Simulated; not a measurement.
# V_P in BP (F-43m), charge −1, part 2 of 2

One charge state (−1) of a vacancy in BP (F-43m), run in a cell of 54 host atoms with 1 P taken out.

Plane-wave PAW DFT, r2SCAN; relaxation and single points of a defect supercell at fixed charge in a uniform background.

So far: The starting structure; Relaxing the atoms, r2SCAN.

## Step 3: Levels and charges at this geometry

Level of this step: plane-wave PAW DFT, r2SCAN; single point of a charged defect supercell on the structure relaxed with r2SCAN; PAW set soft_1.

This run also reports how far each state near the gap is spread.

qm1.point/input.yaml reads:

```yaml
crystal:
  checkpoint: "../qm1.relax.run"
  host: checkpoint
total_charge: -1
basis:
  ecutwfc: 500
  xc_grid: 2
hamiltonian:
  xc: r2scan
  pseudopotentials: { kind: paw, paw: { folder: soft_1 } }
kpoints:
  mp_grid: { grid: [2, 2, 2], shift: [0.5, 0.5, 0.5] }
scf:
  occupations: { method: fixed }
  max_iter: 60
output:
  forces: true
  eigenvalues: true
  charged_corrections:
    epsilon: 9.31
    static_epsilon: 9.42
    defect_position: [0.25, 0.583333, 0.583333]
  eigenstates: { localisation: true }
  populations: true
  band_densities: [{ bands: [v1, v1] }, { bands: [c1, c1] }]
  write_density: true
  write_potential: true
  volumetric_format: npy
  elf: true
checkpoint:
  read: "../qm1.relax.run"
  write: "../qm1.point.run"
  compress: false
  write_wavefunctions: false
  write_every: 100000
```

Run with:

```sh
$ dft run input.yaml --threads 4 --pin off --max-ram 7536MiB --backend cpu --events-out ev --progress --plain --runs-dir out
```

Numbers of over 12 decimals in the logs are rounded to 6 here.

The program printed:

```text
[...]
Warning: at least one further symmetry operation maps every atom of the structure, as the run holds it, onto an atom to within 2.70e-5 (fractional), and is not used: no operation is sought that the atoms, as the run holds them, miss by more than 2.00e-5, [...]
crystal.checkpoint: the structure is that of <dir>, a `relax` run, at its step 7: its result, under r2scan at a charge of -1 e; 53 atoms read, 0 with a starting moment; crystal.structure_sha256 for this input is
[...]
Crystal: 53 atoms, lattice volume = 602.196 Å³
Basis set: ecut = 500 eV, 15353 PW (Γ), exchange–correlation on 144×144×144 points (8 copies of the dense FFT grid, shifted against one another)
Bands: 159, of which v1, the nominal top of the filled ones, is band 106 counted from 1 (105 counted from 0)
Symmetry: 1 space group operations
[...]
k-points: 4 of 8 (time reversal used)
[...]
SCF iter   1: F=—  HF=-23974.534935 eV  |F-HF|=—  |Δ(HF+E_count)|=         —  Δρ=1.35e-6  dr2=1.19e-8  dr2_τ=2.70e-10  ethr=1.78e-11  ⟨swp⟩=3.0  Hψ=1486  notcnv=0
[...]
SCF iter   2: F=-23974.534935 eV  HF=-23974.534935 eV  |F-HF|=2.28e-9  |Δ(HF+E_count)|=   3.37e-9  Δρ=8.76e-7  dr2=5.11e-9  dr2_τ=6.08e-11  ethr=5.62e-12  ⟨swp⟩=9.0  Hψ=2968  notcnv=0
SCF 1 converged in 2 iterations: F = -23974.534935 eV  dr2 = 5.11e-9
[...]
SCF converged after 2 iterations
Free energy (F): -23974.534935 eV
[...]
Internal energy: -23974.534935 eV  (E = F + TS)
E sigma→0 (E₀):  -23974.534935 eV
Fermi energy:    10.803459 eV
[...]
--- Forces (eV/Å), atoms counted from 1 ---
  atom   1  B     -0.00078933    -0.00069243    -0.00065863
  atom   2  P     -0.00176793     0.00070907     0.00163715
  [... 3 atoms left out ...]
  atom   6  P     -0.00150036     0.00298228     0.00130788
  [... 6 atoms left out ...]
  atom  13  P     -0.00094490     0.00101003     0.00188160
  [... 2 atoms left out ...]
  atom  16  B     -0.00055390     0.00126617     0.00115401
  [... 4 atoms left out ...]
  atom  21  P      0.00078859     0.00346395    -0.00062374
  [... 3 atoms left out ...]
  atom  25  P     -0.00069076     0.00005481     0.00264552
  [... 2 atoms left out ...]
  atom  28  B      0.00183484    -0.00174927     0.00246442
  [... 3 atoms left out ...]
  atom  32  B      0.00032749     0.00193971    -0.00102870
  [... 1 atom left out ...]
  atom  34  B     -0.00099996     0.00061073    -0.00009525
  [... 12 atoms left out ...]
  atom  47  P      0.00321281    -0.00020512    -0.00037440
  [... 3 atoms left out ...]
  atom  51  P      0.00226895     0.00088606    -0.00042640
  [... 2 atoms left out ...]
  max |Σ_I F_I| component: 1.44e-3 eV/Å
--- Charged-cell corrections in eV (Makov–Payne, q = -1.000 e, ε = 9.310 of the electrons, 9.420 with the ions) ---
[...]
E_corr1          = +0.264504  (monopole, q²α_M/2εL)
  F Makov-Payne    = n/a  (the rows are of the electrons' constant alone; dft place-levels tells what screens the charge)
[...]
--- Band table (eV) ---
[...]
[... further k-points left out ...]
--- Löwdin populations: 53 sites ---
  site symbol       q [e]
     0      B      3.6815
     1      P      4.2752
  [... 3 atoms left out ...]
     5      P      4.2559
  [... 6 atoms left out ...]
    12      P      4.2559
  [... 2 atoms left out ...]
    15      B      3.6361
  [... 4 atoms left out ...]
    20      P      4.2560
  [... 3 atoms left out ...]
    24      P      4.2560
  [... 2 atoms left out ...]
    27      B      3.6360
  [... 3 atoms left out ...]
    31      B      3.6361
  [... 1 atom left out ...]
    33      B      3.6264
  [... 12 atoms left out ...]
    46      P      4.2560
  [... 3 atoms left out ...]
    50      P      4.2559
  [... 2 atoms left out ...]
  spilling = 0.009238 (of n_electrons = 212.000000)
--- Band densities, each state counted as filled ---
  window                                       electrons  max residual (eV)  cut levels
  bands: [v1, v1]                               2.000000             1.7e-9           0
  bands: [c1, c1]                               2.000000             1.9e-5           1
```

The job ended after 20 s (4 threads of Arm Neoverse V2, shared host; peak memory 2.4 GiB; 78 s of CPU time).

From eigenstates.tsv, first k-point; energies on the run's zero. The participation number counts the atoms that a state is spread over, of 53; bands count from 0.

| spin | band | energy (eV) | occupation | participation | largest share on | share |
| --- | --- | --- | --- | --- | --- | --- |
| both | 100 | 8.126 | 2.00 | 45.4 | B22 | 0.04 |
| both | 101 | 8.140 | 2.00 | 16.5 | B28 | 0.13 |
| both | 102 | 8.262 | 2.00 | 42.5 | B34 | 0.07 |
| both | 103 | 8.959 | 2.00 | 47.4 | B9 | 0.03 |
| both | 104 | 8.959 | 2.00 | 47.4 | B9 | 0.03 |
| both | 105 | 10.803 | 2.00 | 7.6 | B34 | 0.34 |
| both | 106 | 11.215 | 0.00 | 31.2 | B28 | 0.12 |
| both | 107 | 11.216 | 0.00 | 31.2 | B16 | 0.11 |
| both | 108 | 11.433 | 0.00 | 47.2 | B34 | 0.04 |
| both | 109 | 11.480 | 0.00 | 21.1 | B16 | 0.17 |
| both | 110 | 11.480 | 0.00 | 21.2 | B28 | 0.15 |

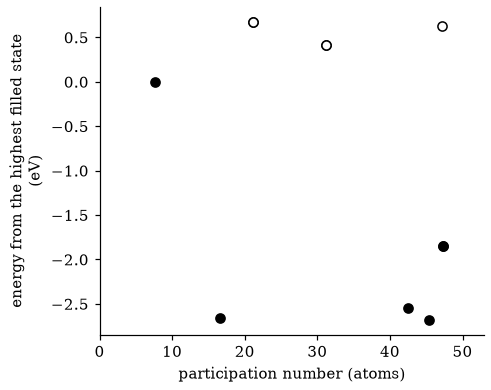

States next to the filling edge at the first k-point: energy against spread. Filled marks are occupied, open marks empty.

Under r2SCAN at the first k-point of a 2×2×2 shifted mesh, the highest filled state is spread over 8 of 53 atoms, and the lowest empty one, 0.41 eV above it, is spread over 31 of 53 atoms.

Löwdin populations of the atoms near the centre, and their excess over far atoms of the same element, which can also hold differences between inequivalent host sites (the log counts sites from 0):

| atom | distance from the centre (Å) | electrons | excess |
| --- | --- | --- | --- |
| B28 | 2.00 | 3.636 | -0.039 |
| B32 | 2.00 | 3.636 | -0.039 |
| B16 | 2.00 | 3.636 | -0.039 |
| B34 | 2.06 | 3.626 | -0.049 |
| P21 | 3.12 | 4.256 | -0.021 |
| P25 | 3.12 | 4.256 | -0.021 |
| P6 | 3.12 | 4.256 | -0.021 |
| P13 | 3.12 | 4.256 | -0.021 |

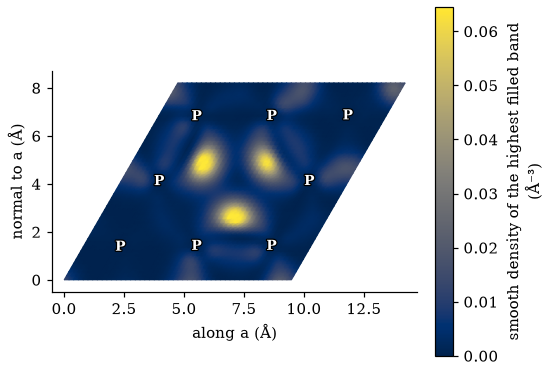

Smooth density of the highest filled band in the ac plane at fractional y = 0.583, through the centre, with atoms of P within 0.45 Å of it.

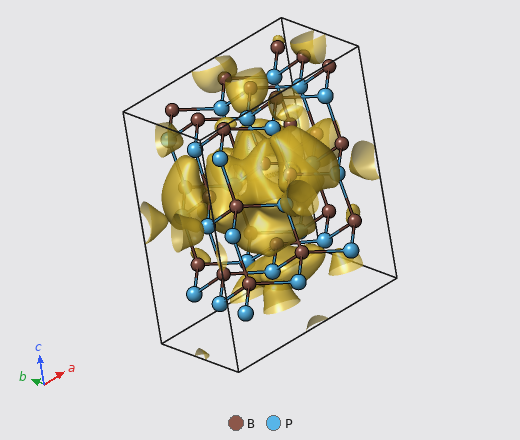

Surface of smooth density of the highest filled band = 0.0058 Å⁻³, which holds about 70 % of the integral of its size.

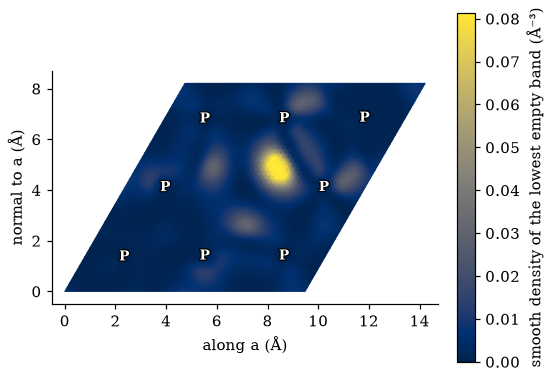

Smooth density of the lowest empty band in the ac plane at fractional y = 0.583, through the centre, with atoms of P within 0.45 Å of it.

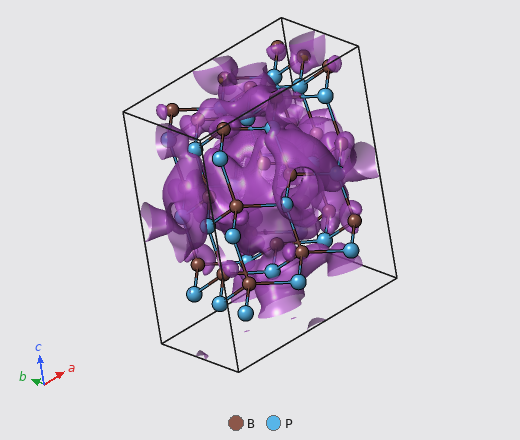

Surface of smooth density of the lowest empty band = 0.0031 Å⁻³, which holds about 70 % of the integral of its size.

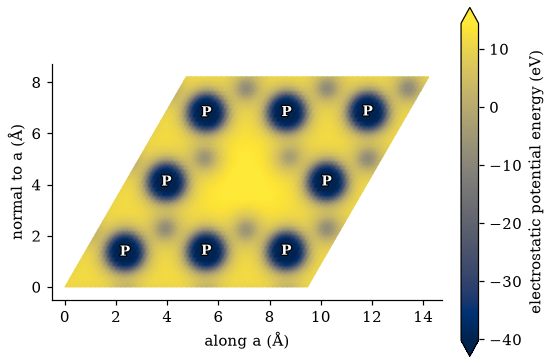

Electrostatic potential energy in the ac plane at fractional y = 0.583, through the centre, with atoms of P within 0.45 Å of it. With pseudopotentials it is smooth inside the atoms' cores, unlike the true potential.

## Step 4: Results

```yaml
charge: −1
total_moment: none, the run has no spin polarisation
energy_gained_in_the_first_finished_relaxation_of_this_state_as_set_up: 1.85 eV, from the randomly displaced start
largest_displacement_from_the_ideal_sites: 0.14 Å
atoms_nearest_to_the_centre: B 2.00, B 2.00, B 2.00, B 2.06, P 3.12, P 3.12, P 3.12, P 3.12, P 3.12, P 3.12, P 3.13, P 3.13, P 3.13, P 3.13 Å
highest_filled_state_at_the_first_k_point: spread over 8 of 53 atoms
lowest_empty_state_at_the_first_k_point: 0.41 eV above it, spread over 31 of 53 atoms
```

In words: At charge −1 the cell relaxes by 1.85 eV from its start (a figure that depends in part on that start) in its first finished relaxation; after the last one (r2SCAN) atoms stand up to 0.14 Å from the ideal sites; at the first k-point the highest filled state is spread over 8 of 53 atoms and the lowest empty one lies 0.41 eV above it. The energy fell by 1.853 eV from the randomly displaced start; against the sites as typed, B34 ends farthest off, by 0.14 Å, once the mean shift is taken out. What this leaves open: r2SCAN makes the gap too small and tends to spread out bound carriers.

[Logs are printed without paths, hosts, clocks, repeated set-up lines and the standing remarks that a program may print on its own settings, such as how far it seeks lower states.]

[Hosts, paths, dates, database ids (printed as entryN), source tags and the programs' standing remarks are cut or masked in the printed files.]

[A defect's name tells the site on which it was built; relaxed atoms can leave that site.]

[For some hosts the program warned that the k-mesh of the response run may be too coarse for force constants and the static dielectric constant; such warnings are not shown here.]
